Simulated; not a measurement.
# Structure: TiSe₂ monolayer

TiSe₂ monolayer; a = 3.459 Å in the plane. Cell and atoms were relaxed with PBEsol.

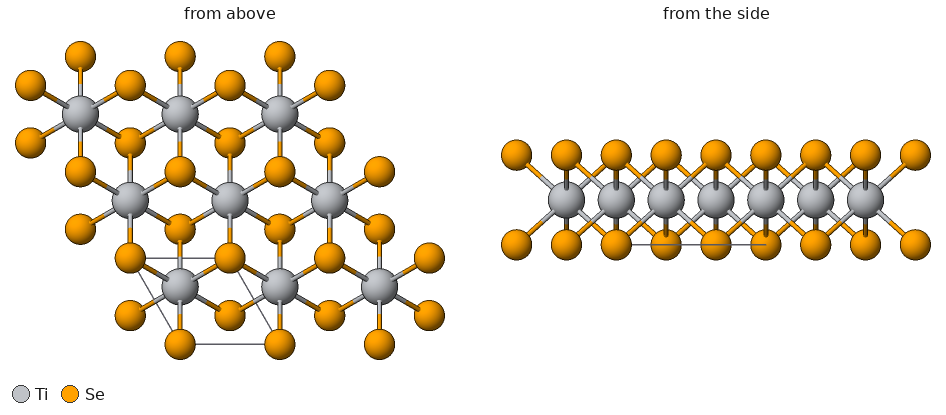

From bottom to top the planes hold Se, Ti, Se, and the layer measures 3.11 Å from the lowest to the highest nuclei. Each Ti has six Se neighbours, 2.53 Å away, at the corners of an octahedron. Seen from above, the upper and lower neighbours of Ti show at different places, turned by about 60°, which tells the octahedron from a prism.

The run (cell relaxation, PBEsol, TiSe2, 3 atoms, k-mesh 11×11×1, cutoff 420 eV) took 3.5 s on 1 × NVIDIA GB200 (shared by up to 2 runs) with 32 threads of Arm Neoverse V2, shared host.
